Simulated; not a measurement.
# Magnetic state of Cr2CdS4 from several starts, part 2 of 2

Does Cr2CdS4 prefer parallel or opposed moments?

Plane-wave spin-polarised DFT; first run at PBEsol with U = 3.5 eV on Cr d; each input names its own settings.

So far, largest site moment (μB): step 2 (start 1: ferro ++++) 2.95; step 3 (run 2 (antiferro ++−−)) 2.89.

## (4) Start 3: ferri +++−

Level of this step: PBEsol with U = 3.5 eV on Cr d; plane-wave spin-polarised DFT, collinear, default PAW files, self-consistent single point.

A self-consistent run from these starting moments shows which magnetic state they lead to.

The shells start from the occupation matrices of the lowest run so far, in the hope that the orders share one orbital state.

File input.yaml:

```yaml
crystal:
  lattice:
    - [0.0, 5.1087, 5.1087]
    - [5.1087, 0.0, 5.1087]
    - [5.1087, 5.1087, 0.0]
  atoms:
    - { symbol: Cr, position: [0.625, 0.625, 0.625], spin: 3.0 }
    - { symbol: Cr, position: [0.125, 0.625, 0.625], spin: 3.0 }
    - { symbol: Cr, position: [0.625, 0.625, 0.125], spin: 3.0 }
    - { symbol: Cr, position: [0.625, 0.125, 0.625], spin: -3.0 }
    - { symbol: Cd, position: [0.0, 0.0, 0.0] }
    - { symbol: Cd, position: [0.25, 0.25, 0.25] }
    - { symbol: S, position: [0.3893, 0.3893, 0.3893] }
    - { symbol: S, position: [0.4179, 0.8607, 0.8607] }
    - { symbol: S, position: [0.3893, 0.3893, 0.8321] }
    - { symbol: S, position: [0.8607, 0.4179, 0.8607] }
    - { symbol: S, position: [0.8321, 0.3893, 0.3893] }
    - { symbol: S, position: [0.8607, 0.8607, 0.8607] }
    - { symbol: S, position: [0.3893, 0.8321, 0.3893] }
    - { symbol: S, position: [0.8607, 0.8607, 0.4179] }
magnetization:
  spin_polarized: true
kpoints:
  mp_grid: { grid: [6, 6, 6] }
hamiltonian:
  xc: pbesol
  hubbard:
    occupation_matrices:
      a0_more:
        matrix:
          - [0.5274, 0.0003, 0.0003, 0.0, 0.0006]
          - [0.0003, 0.9855, -0.0015, 0.0005, 0.0015]
          - [0.0003, -0.0015, 0.9855, -0.0005, 0.0015]
          - [0.0, 0.0005, -0.0005, 0.5274, 0.0]
          - [0.0006, 0.0015, 0.0015, 0.0, 0.9855]
      a0_less:
        matrix:
          - [0.255, -0.0028, -0.0028, 0.0, -0.0057]
          - [-0.0028, 0.0558, 0.0011, -0.0049, -0.0011]
          - [-0.0028, 0.0011, 0.0558, 0.0049, -0.0011]
          - [0.0, -0.0049, 0.0049, 0.255, 0.0]
          - [-0.0057, -0.0011, -0.0011, 0.0, 0.0558]
      a1_more:
        matrix:
          - [0.5274, -0.0003, 0.0003, 0.0, -0.0006]
          - [-0.0003, 0.9855, 0.0015, -0.0005, 0.0015]
          - [0.0003, 0.0015, 0.9855, -0.0005, -0.0015]
          - [0.0, -0.0005, -0.0005, 0.5274, 0.0]
          - [-0.0006, 0.0015, -0.0015, 0.0, 0.9855]
      a1_less:
        matrix:
          - [0.255, 0.0028, -0.0028, 0.0, 0.0057]
          - [0.0028, 0.0558, -0.0011, 0.0049, -0.0011]
          - [-0.0028, -0.0011, 0.0558, 0.0049, 0.0011]
          - [0.0, 0.0049, 0.0049, 0.255, 0.0]
          - [0.0057, -0.0011, 0.0011, 0.0, 0.0558]
      a2_more:
        matrix:
          - [0.5274, -0.0003, -0.0003, 0.0, 0.0006]
          - [-0.0003, 0.9855, -0.0015, -0.0005, -0.0015]
          - [-0.0003, -0.0015, 0.9855, 0.0005, -0.0015]
          - [0.0, -0.0005, 0.0005, 0.5274, 0.0]
          - [0.0006, -0.0015, -0.0015, 0.0, 0.9855]
      a2_less:
        matrix:
          - [0.255, 0.0028, 0.0028, 0.0, -0.0057]
          - [0.0028, 0.0558, 0.0011, 0.0049, 0.0011]
          - [0.0028, 0.0011, 0.0558, -0.0049, 0.0011]
          - [0.0, 0.0049, -0.0049, 0.255, 0.0]
          - [-0.0057, 0.0011, 0.0011, 0.0, 0.0558]
      a3_more:
        matrix:
          - [0.5274, 0.0003, -0.0003, 0.0, -0.0006]
          - [0.0003, 0.9855, 0.0015, 0.0005, -0.0015]
          - [-0.0003, 0.0015, 0.9855, 0.0005, 0.0015]
          - [0.0, 0.0005, 0.0005, 0.5274, 0.0]
          - [-0.0006, -0.0015, 0.0015, 0.0, 0.9855]
      a3_less:
        matrix:
          - [0.255, -0.0028, 0.0028, 0.0, 0.0057]
          - [-0.0028, 0.0558, -0.0011, -0.0049, 0.0011]
          - [0.0028, -0.0011, 0.0558, -0.0049, -0.0011]
          - [0.0, -0.0049, -0.0049, 0.255, 0.0]
          - [0.0057, 0.0011, -0.0011, 0.0, 0.0558]
    sites:
      - { site: 0, l: d, u_eff: 3.5, starting_ns: [{ spin: up, occupation_matrix: a0_more }, { spin: down, occupation_matrix: a0_less }] }
      - { site: 1, l: d, u_eff: 3.5, starting_ns: [{ spin: up, occupation_matrix: a1_more }, { spin: down, occupation_matrix: a1_less }] }
      - { site: 2, l: d, u_eff: 3.5, starting_ns: [{ spin: up, occupation_matrix: a2_more }, { spin: down, occupation_matrix: a2_less }] }
      - { site: 3, l: d, u_eff: 3.5, starting_ns: [{ spin: up, occupation_matrix: a3_less }, { spin: down, occupation_matrix: a3_more }] }
    projectors: ortho-atomic
scf:
  occupations: { method: fermi_dirac, width: 0.1 }
  lower_state_search: "off"
checkpoint:
  write: ground.run
  compress: false
  write_wavefunctions: false
  write_every: 100000
```

Command:

```bash
dft run input.yaml --threads 4 --pin off --max-ram 15360MiB --backend cpu --events-out ev --progress --plain --runs-dir out
```

Numbers of over 12 decimals in the logs are rounded to 6 here.

Output:

```text
[...]
Crystal: 14 atoms, lattice volume = 266.662 Å³
Basis set: ecut = 420 eV, 5161 PW (Γ)
Bands: 94, of which v1, the nominal top of the filled ones, is band 72 counted from 1 (71 counted from 0)
Symmetry: 4 space group operations
k-points: 68 of 216
[...]
Starting moments: Σ|m| = 12 μB on 4 of 14 sites
[...]
Free energy (F): -36845.494903 eV
[...]
Internal energy: -36845.493074 eV  (E = F + TS)
E sigma→0 (E₀):  -36845.493989 eV
Entropy (-TS):   -0.001829 eV (-0.131 meV/atom)
Fermi energy:    8.949955 eV
[...]
--- Specified on-site occupations, and those of the state reported ---
  electrons in the specified blocks: 18.7548 specified, 18.7391 found
[...]
Occupation matrices written to <dir>
[key lines of the parts left out:]
SCF converged after 14 iterations
Magnetization: 6.0000 μB (75.0000 up, 69.0000 down)
```

It took 62 s on 4 threads of Arm Neoverse V2, shared host; peak memory 2.9 GiB.

Site moment by atom:

| atom | site moment (μB) |
| --- | --- |
| Cr1 | 2.92 |
| Cr2 | 2.92 |
| Cr3 | 2.92 |
| Cr4 | -2.85 |
| Cd5 | 0.00 |
| Cd6 | 0.00 |
| S7 | -0.05 |
| S8 | -0.05 |
| S9 | -0.05 |
| S10 | -0.14 |
| S11 | -0.05 |
| S12 | -0.05 |
| S13 | -0.14 |
| S14 | -0.05 |

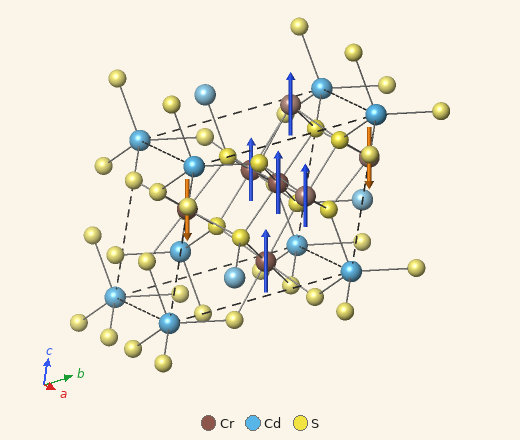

Site moment as arrows, the longest 2.92 μB. Up and down stand for the sign. Arrows give size and sign along the axis of quantisation, drawn up and down the page. The two directions have two colours. Some periodic images of atoms are drawn too.

The run ends ferrimagnetic, with moments up to 2.92 μB, 13.6 meV an atom above the first run in free energy.

## (5) Energies of the orders

Lowest of the starts tried; no proof of the ground state. Ranking, by row:

| typed order | final state | order kept | energy over the lowest (meV an atom) | energy (meV a magnetic atom) | largest moment (μB) | net moment (μB a cell) | atoms |
| --- | --- | --- | --- | --- | --- | --- | --- |
| ferro ++++ | ferromagnetic | yes | 0 | 0 | 2.95 | 12 | 14 |
| ferri +++- | ferrimagnetic | yes | 13.64 | 47.76 | 2.918 | 6 | 14 |
| antiferro ++-- | antiferromagnetic | yes | 18.16 | 63.56 | 2.886 | 0 | 14 |

## (6) Check by the couplings

Couplings from a run on the lowest state (constrained moments), the nearest shells, then any above a tenth of the largest J:

```
 pair  distance (Å)  mean J (meV)  range within the shell (meV)
Cr–Cr          3.61          8.07                             0
Cr–Cr          6.26        0.0156                             0
Cr–Cr          7.22        -0.491                          0.19
Cr–Cr          8.08        0.0686                             0
Cr–Cr          9.56        0.0017                             0
Cr–Cr         10.22       0.00599                             0
```

With E = −Σ J e·e over ordered pairs, summed pair by pair out to 10.84 Å, the orders cost (meV a magnetic atom):

| typed order | self-consistent | from the couplings |
| --- | --- | --- |
| ferro ++++ | 0.0 | 0.0 |
| ferri +++- | 47.8 | 49.5 |
| antiferro ++-- | 63.6 | 65.9 |

## (7) Results

```yaml
lowest_state_found: ferromagnetic (typed ferro ++++)
largest_site_moment_in_that_state: 2.95 μB
net_moment_a_cell_in_that_state: 12 μB
next_state: ferrimagnetic, 47.8 meV a magnetic atom higher
```

**Reading.** Of the runs that finished, the ferromagnetic state from the start «ferro ++++» lies lowest, with moments up to 2.95 μB, 48 meV a magnetic atom below the next, a ferrimagnetic state. The moments on Cr change by no more than 4 % between the orders, so they keep their size. The couplings rank the orders as the self-consistent runs do; the largest miss is 2.38 meV, on an order at 63.6 meV.

To bear in mind: Only 3 distinct collinear end states were compared; further patterns, canted and longer-period orders are not in the ranking. The cell is a database entry; whether it is the phase that this substance takes at low temperature was not checked, so the results belong to this structure alone.

[Logs and program files are shortened in this print: banners, set-up blocks, solver, clock and traceback lines can be left out without a mark of their own.]

[Logs are printed without paths, hosts, clocks, repeated set-up lines and the standing remarks that a program may print on its own settings, such as how far it seeks lower states.]

[Hosts, paths, dates, database ids (printed as entryN), source tags and the programs' standing remarks are cut or masked in the printed files.]

[Where a cell is said to come from a database of computed structures, the database is the Materials Project.]
